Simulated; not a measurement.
Single-point calculation, with input and output: HfZrGe₄

The run: single-point calculation of HfZrGe₄ (6 atoms in the cell). Method and program: DFT, PBE, plane waves, norm-conserving potentials, Ueff = 8 eV on Hf d, no spin polarisation.

The structure was made by a generator, so it may or may not be a known phase. Figures and captions count atoms from 1; the log counts them from 0 in places.

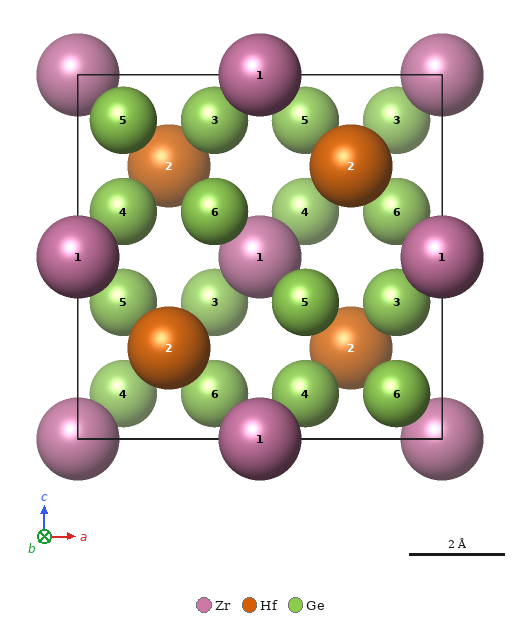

The input geometry (spheres-only view of the cell 4 times as large as that of the calculation, set on its symmetry axes, along the b axis; atoms are numbered from 1 in the order of the input). An atom can appear more than once, as a periodic image.

Input file
```yaml
crystal:
  lattice:
    - [0.0, 3.8360233396, 3.8360233396]
    - [3.8360233396, 0.0, 3.8360233396]
    - [3.8360233396, 3.8360233396, 0.0]
  atoms:
    - { symbol: Zr, position: [0.5, 0.5, 0.5] }
    - { symbol: Hf, position: [0.75, 0.75, 0.75] }
    - { symbol: Ge, position: [0.1248026769, 0.1248026769, 0.6255919693] }
    - { symbol: Ge, position: [0.1248026769, 0.1248026769, 0.1248026769] }
    - { symbol: Ge, position: [0.6255919693, 0.1248026769, 0.1248026769] }
    - { symbol: Ge, position: [0.1248026769, 0.6255919693, 0.1248026769] }
kpoints:
  mp_grid: { grid: [8, 8, 8] }
hamiltonian:
  xc: pbe
  hubbard: { sites: [{ species: Hf, l: d, u_eff: 8.0 }], double_counting: fll }
  pseudopotentials: { kind: nc, accuracy: standard }
scf:
  occupations: { method: gaussian, width: 0.1 }
output:
  forces: true
  eigenvalues: true
  stress: true
```

Hardware: 1 thread of Intel Xeon @ 2.50GHz (Skylake/Cascade Lake), 189 GiB of memory available, shared host.

Launch command:
```bash
dft run input.yaml --threads 1 --pin off --max-ram 2560MiB --backend cpu --events-out ev --progress --plain --runs-dir out
```

What the program printed
```
Engine: dft, x86_64-unknown-linux-gnu
Pseudopotentials: kind: nc
Pseudopotential: Zr, nc, valence charge 12, recommended cutoff 897.975746 eV (normal), Zr.nc.paw (PseudoDojo's, or run here from an input of PseudoDojo's; its table is named by hamiltonian.pseudopotentials.accuracy)
Pseudopotential: Hf, nc, valence charge 12, recommended cutoff 789.130201 eV (normal), Hf.nc.paw (PseudoDojo's, or run here from an input of PseudoDojo's; its table is named by hamiltonian.pseudopotentials.accuracy)
Pseudopotential: Ge, nc, valence charge 14, recommended cutoff 1061.244064 eV (normal), Ge.nc.paw (PseudoDojo's, or run here from an input of PseudoDojo's; its table is named by hamiltonian.pseudopotentials.accuracy)
Functional definition: PBE
  parameter kappa = 0.804
  parameter beta = 0.06672455060314922
  exchange = pbe_x(kappa = kappa, mu = beta*pi^2/3)
  correlation = pbe_c(beta = beta)
Crystal: 6 atoms, lattice volume = 112.895 Å³
Basis set: ecut = 1061.244064 eV, 8801 PW (Γ), exchange–correlation on 120×120×120 points (8 copies of the dense FFT grid, shifted against one another)
Bands: 48, of which v1, the nominal top of the filled ones, is band 40 counted from 1 (39 counted from 0)
Symmetry: 24 space group operations
Space group: F-43m (ITA 216), of the structure as read, at distance tolerance 4.8e-5 Å
k-points: 29 of 512 (time reversal used)
Non-local potential: Zr, projectors of the file, l = 0: 2, l = 1: 2, l = 2: 2
Non-local potential: Hf, projectors of the file, l = 0: 2, l = 1: 2, l = 2: 2, l = 3: 2
Non-local potential: Ge, projectors of the file, l = 0: 2, l = 1: 2, l = 2: 2
Initial density: superposition of atomic densities (chi_scale 0.1, normalization cell, long waves kept (reshape's long-wave potential 0.00 eV rms))
Initial wavefunctions: pseudopotential atomic-orbital guess
Functional: x = pbe(κ = 0.804, μ = 0.2195149727645171), c = pbe(β = 0.06672455060314922)
SCF iter   1: F=—  HF=-12629.977965 eV  |F-HF|=—  |Δ(HF+E_count)|=         —  Δρ=7.91e-2  dr2=2.17e1  ethr=3.10e-3  ⟨swp⟩=8.0  Hψ=6044  notcnv=0
preconditioner: auto → Kerker (q_TF=auto, 2.576 Å⁻¹)  [metal: Δε(μ)=0.028 eV  Ē_g=19.034 eV  σ=0.100 eV  W_gap=0.16  n_scr=26 (ndim 8)  ℏωp=29.2 eV  f_vac=0.000  D(μ)=6.14/eV (n_scr^D=58)]
SCF iter   2: F=—  HF=-12627.030406 eV  |F-HF|=—  |Δ(HF+E_count)|=    2.95e0  Δρ=2.53e-2  dr2=1.07e0  ethr=3.10e-3  ⟨swp⟩=3.5  Hψ=3001  notcnv=0  defer=59
preconditioner: auto → Resta (q_TF=auto, 2.576 Å⁻¹)  ε∞=3.2  [insulator: Δε(μ)=0.121 eV  Ē_g=19.727 eV  σ=0.100 eV  W_gap=0.52  n_scr=26 (ndim 8)  ℏωp=29.2 eV  f_vac=0.000  D(μ)=4.33/eV (n_scr^D=26)  ε∞_Penn≈3.2]
SCF iter   3: F=—  HF=-12626.759469 eV  |F-HF|=—  |Δ(HF+E_count)|=   2.71e-1  Δρ=1.18e-2  dr2=2.07e-1  ethr=1.34e-3  ⟨swp⟩=4.1  Hψ=2654  notcnv=0  defer=52
SCF iter   4: F=—  HF=-12626.795142 eV  |F-HF|=—  |Δ(HF+E_count)|=   3.57e-2  Δρ=4.84e-3  dr2=4.42e-2  ethr=2.58e-4  ⟨swp⟩=3.3  Hψ=2866  notcnv=0  defer=52
SCF iter   5: F=—  HF=-12626.815156 eV  |F-HF|=—  |Δ(HF+E_count)|=   2.00e-2  Δρ=1.81e-3  dr2=3.98e-3  ethr=5.53e-5  ⟨swp⟩=2.6  Hψ=2645  notcnv=0  defer=55
SCF iter   6: F=—  HF=-12626.819077 eV  |F-HF|=—  |Δ(HF+E_count)|=   3.92e-3  Δρ=9.85e-4  dr2=1.19e-3  ethr=4.98e-6  ⟨swp⟩=2.9  Hψ=2893  notcnv=0  defer=54
SCF iter   7: F=—  HF=-12626.819136 eV  |F-HF|=—  |Δ(HF+E_count)|=   5.89e-5  Δρ=1.90e-4  dr2=8.43e-5  ethr=1.49e-6  ⟨swp⟩=2.7  Hψ=2809  notcnv=0  defer=54
SCF iter   8: F=—  HF=-12626.819534 eV  |F-HF|=—  |Δ(HF+E_count)|=   3.98e-4  Δρ=6.18e-5  dr2=7.66e-6  ethr=1.05e-7  ⟨swp⟩=2.7  Hψ=2753  notcnv=0  defer=54
SCF iter   9: F=-12626.819535 eV  HF=-12626.819535 eV  |F-HF|=8.78e-9  |Δ(HF+E_count)|=   1.23e-6  Δρ=1.04e-5  dr2=8.15e-8  ethr=1.25e-10  ⟨swp⟩=14.6  Hψ=9965  notcnv=0
SCF 1 converged in 9 iterations: F = -12626.819535 eV  dr2 = 8.15e-8
```

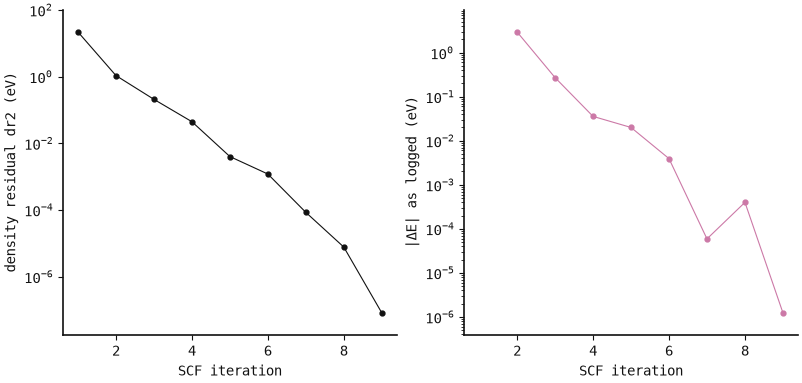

Convergence of the self-consistent field: density residual dr2 and size of the energy change against the SCF iteration. The residual falls at every step.

```
SCF converged after 9 iterations
Free energy (F): -12626.819535 eV
Harris-Foulkes:  -12626.819535 eV  (|F-HF|=8.78e-9)
Internal energy: -12626.794435 eV  (E = F + TS)
E sigma→0 (E₀):  -12626.806985 eV
Entropy (-TS):   -0.025101 eV (-4.183 meV/atom)
Fermi energy:    14.975495 eV
--- Per-component energies (eV) ---
  E_band       = -507.680378
  E_kinetic    = 8085.172318
  E_local      = -7475.693322  (includes V_loc(G=0)·N_el)
  E_nonlocal   = -4913.371958
  E_hartree    = 2926.410679
  E_xc         = -3037.730805
  E_vxc        = -2060.996465  (∫ρ·V_xc dr)
  E_hubbard    = 6.827250  (on-site DFT+U / exact-exchange correction)
  E_vhub       = 4.377296  (the Hubbard potential's part of the band-sum identity)
  E_ewald      = -8218.408596
  E_smearing   = -0.025101  (= −TS)
  E_closure    = -0.000000  (closes the sum)
  Σ components = -12626.819535   (vs F -12626.819535, Δ=0.00e0)
--- Forces (eV/Å), atoms counted from 1 ---
  atom   1  Zr    -0.00000000    -0.00000000     0.00000000
  atom   2  Hf     0.00000000     0.00000000     0.00000000
  atom   3  Ge     0.06014308     0.06014308    -0.06014308
  atom   4  Ge    -0.06014308    -0.06014308    -0.06014308
  atom   5  Ge    -0.06014308     0.06014308     0.06014308
  atom   6  Ge     0.06014308    -0.06014308     0.06014308
  max |Σ_I F_I| component: 3.82e-16 eV/Å
--- Stress (GPa, compression-positive) ---
        5.113324       0.000000       0.000000
        0.000000       5.113324      -0.000000
        0.000000      -0.000000       5.113324
  P = ⅓ Tr σ = 5.1133 GPa (51.133 kbar)
--- Band table (eV; the first three rows and the last of 29) ---
  k-point 0: bands = ["-50.0643", "-34.2838", "-18.5246", "-18.5246", "-18.5246", "-12.3333", "-12.3333", "-12.3333", "-10.1181", "-10.0295", "-10.0295", "-10.0295", "-10.0139", "-10.0139", "-9.8828", "-9.8828", "-9.8828", "-9.8553", "-9.8553", "-9.8553", "-9.8361", "-9.8361", "-9.8361", "-9.8271", "-9.8271", "-9.7627", "-9.7627", "-9.7627", "1.5622", "8.2015", "8.2015", "8.2015", "8.3102", "10.2128", "10.2128", "10.2128", "11.3385", "11.3385", "13.2400", "15.4609", "15.4609", "15.4609", "18.0071", "18.0071", "18.0631", "18.0631", "18.0631", "18.9329"]
  k-point 1: bands = ["-50.0643", "-34.2825", "-18.5247", "-18.5246", "-18.5246", "-12.3348", "-12.3335", "-12.3335", "-10.1114", "-10.0276", "-10.0252", "-10.0252", "-10.0090", "-10.0090", "-9.8839", "-9.8811", "-9.8811", "-9.8630", "-9.8559", "-9.8559", "-9.8384", "-9.8384", "-9.8362", "-9.8280", "-9.8280", "-9.7704", "-9.7704", "-9.7627", "1.6734", "7.0158", "8.0825", "8.0825", "9.1265", "10.3754", "10.3754", "10.4623", "11.4991", "11.4991", "13.7582", "15.2608", "15.4055", "15.4055", "17.4588", "17.4588", "17.4668", "18.1250", "18.1250", "19.1102"]
  k-point 2: bands = ["-50.0642", "-34.2790", "-18.5250", "-18.5248", "-18.5248", "-12.3385", "-12.3339", "-12.3339", "-10.0948", "-10.0204", "-10.0201", "-10.0201", "-9.9883", "-9.9883", "-9.8906", "-9.8807", "-9.8762", "-9.8762", "-9.8602", "-9.8602", "-9.8449", "-9.8449", "-9.8363", "-9.8292", "-9.8292", "-9.7906", "-9.7906", "-9.7627", "1.9917", "5.8321", "7.8558", "7.8558", "9.0751", "10.6769", "10.6769", "11.6763", "11.9876", "11.9876", "14.3003", "15.1850", "15.2136", "15.2136", "16.7687", "16.7687", "17.2758", "18.0241", "18.0241", "19.1532"]
  k-point 28: bands = ["-50.0643", "-34.2700", "-18.5261", "-18.5253", "-18.5242", "-12.3429", "-12.3381", "-12.3347", "-10.0150", "-10.0116", "-10.0008", "-10.0004", "-9.9361", "-9.9341", "-9.9228", "-9.9196", "-9.8786", "-9.8779", "-9.8714", "-9.8704", "-9.8518", "-9.8515", "-9.8412", "-9.8390", "-9.8336", "-9.8330", "-9.8120", "-9.8120", "3.6075", "3.8269", "6.6435", "6.7386", "10.7781", "11.2125", "11.2920", "11.4143", "13.8064", "14.1091", "14.6419", "14.6648", "14.6808", "15.4132", "16.0271", "16.1919", "17.5007", "17.5603", "17.5656", "18.2276"]
Occupation matrices written to [file]
```

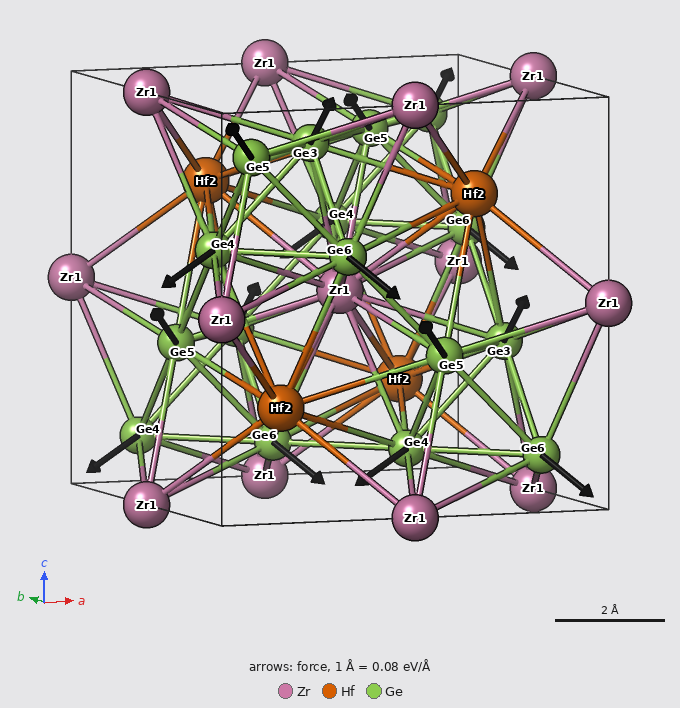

Forces on the atoms as black arrows (ball-and-stick view of the cell 4 times as large as that of the calculation, set on its symmetry axes, seen slightly off an axis; atoms are numbered from 1 in the order of the input). The largest act on all 4 Ge atoms (0.10 eV/Å). The geometry is not a stationary point of this energy.

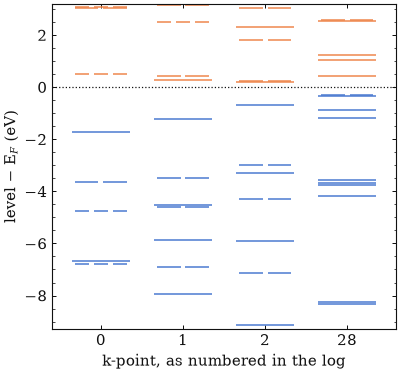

Kohn–Sham levels near the Fermi level (dotted) at the few k-points that the log prints; levels within 0.02 eV of each other stand side by side. The system is metallic on the full mesh.

Results in brief

```tsv
quantity	value
outcome	converged
space group (tolerance 0.01 Å)	F-43m (216)
electrons treated	80
free energy	−12626.8195 eV
Fermi energy	14.975 eV
gap on the k-point mesh	none (metallic)
pressure	5.11 GPa
largest force (length of the vector)	0.104 eV/Å
wall time	1.8 min
peak memory	1.1 GiB
```

Notes

Settings chosen away from the usual ones: hamiltonian.hubbard set to {"sites": [{"species": "Hf", "l": "d", "u_eff": 8.0}], "double_counting": "fll"}; hamiltonian.pseudopotentials set to {"kind": "nc", "accuracy": "standard"}; basis.ecutwfc removed. Spin–orbit coupling is left out, which matters for Hf. The cell is under a pressure of 5.1 GPa at this level, so it is not at its equilibrium volume.
